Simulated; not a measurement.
# TiO2 (Rutile, P4_2/mnm): energy less the reference against volume, fitted and tested on a withheld row

System: TiO2 (Rutile, P4_2/mnm), 4 O and 2 Ti in the cell. From the study “Phonons of TiO2 (Rutile, P4_2/mnm) against volume”.

Method: DFT PBE, scalar-relativistic, plane waves, PAW; PAW set soft_1. Settings shared by all rows: cutoff 420 eV. Only the zone centre was solved, so an instability at another wavevector cannot show here.

Each row is one cell with its response, relaxed at fixed volume as far as symmetry leaves anything free; energies are extrapolated to zero smearing, and E0 is that at rest; the axis is the Cartesian z axis of the cell; imaginary frequencies occur in the series; shape and atoms are relaxed in each cell where symmetry leaves them free.

Results; the value marked ? is withheld:

```csv
volume (Å³/atom),energy less the reference (meV/atom)
9.5856,83.83
9.7986,51.37
10.012,27.66
10.225,11.77
10.438,2.81
10.544,?
10.651,0.00
10.864,2.55
11.077,9.83
11.29,21.16
```

**Question.** Fit the rows given and predict the energy less the reference at volume = 10.544 Å³/atom.

**Law.** Energy against volume follows the Birch–Murnaghan form, which is a polynomial in the Eulerian strain: third order, a cubic in t = (V/10.544)^(−2/3) − 1. In symbols, E = c0 + c1 t + c2 t² + c3 t³, with energy less the reference in meV/atom.

**Fit.** Least squares on 9 rows gives c0 = 0.72825, c1 = 210.594, c2 = 15474.3 and c3 = 9717.42.

```csv
volume (Å³/atom),t,computed,fit,computed − fit
9.5856,0.065591,83.83,83.858,-0.028
9.7986,0.050093,51.37,51.328,0.042
10.012,0.035118,27.66,27.628,0.032
10.225,0.020692,11.77,11.797,-0.027
10.438,0.0067587,2.81,2.861,-0.051
10.651,-0.0067086,0.00,0.009,-0.009
10.864,-0.019734,2.55,2.524,0.026
11.077,-0.032341,9.83,9.774,0.056
11.29,-0.044551,21.16,21.200,-0.040
```

The slope vanishes at t = -0.006849, so the minimum lies at V = 10.544 × (1 + t)^(−3/2) = 10.65 Å³/atom. There B = V d²E/dV² = (4/9)(1 + t)² (d²E/dt²) / V = 201 GPa.

**Prediction.** At volume = 10.544 Å³/atom, t = 0, so the law predicts 0.728 meV/atom. The computed value is 0.68 meV/atom, 0.048 below the prediction. The row lies between fitted rows, so this is an interpolation. The miss is 1.3 times the rms residual of the fit, 0.037.

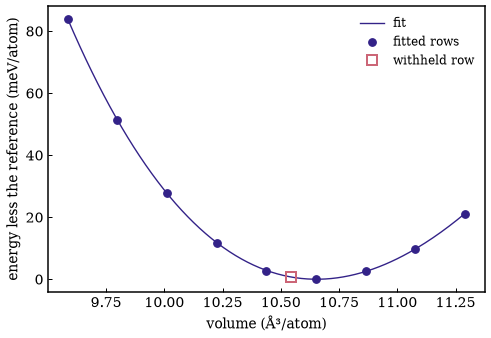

The rows, the fitted law and the withheld row.

Wall times in the study that this comes from, which may hold more runs than are used here (PBE, TiO2, 6 atoms, cutoff 420 eV), all on 4 threads of AMD EPYC 9R45 (Zen 5), shared host:

| run | k-mesh | runs | wall time |
| --- | --- | --- | --- |
| cell relaxation | 6×6×10 | 1 | 4.4 s |
| cell relaxation | 8×8×12 | 10 | 2 to 7.7 s each |
| DFPT phonons and Raman tensors | 8×8×12 | 1 | 2.6 min |
| DFPT phonons | 8×8×12 | 9 | 51 to 55 s each |

[Logs are printed without paths, hosts, clocks, repeated set-up lines and the standing remarks that a program may print on its own settings, such as how far it seeks lower states.]

[Hosts, paths, dates, database ids (printed as entryN), source tags and the programs' standing remarks are cut or masked in the printed files.]
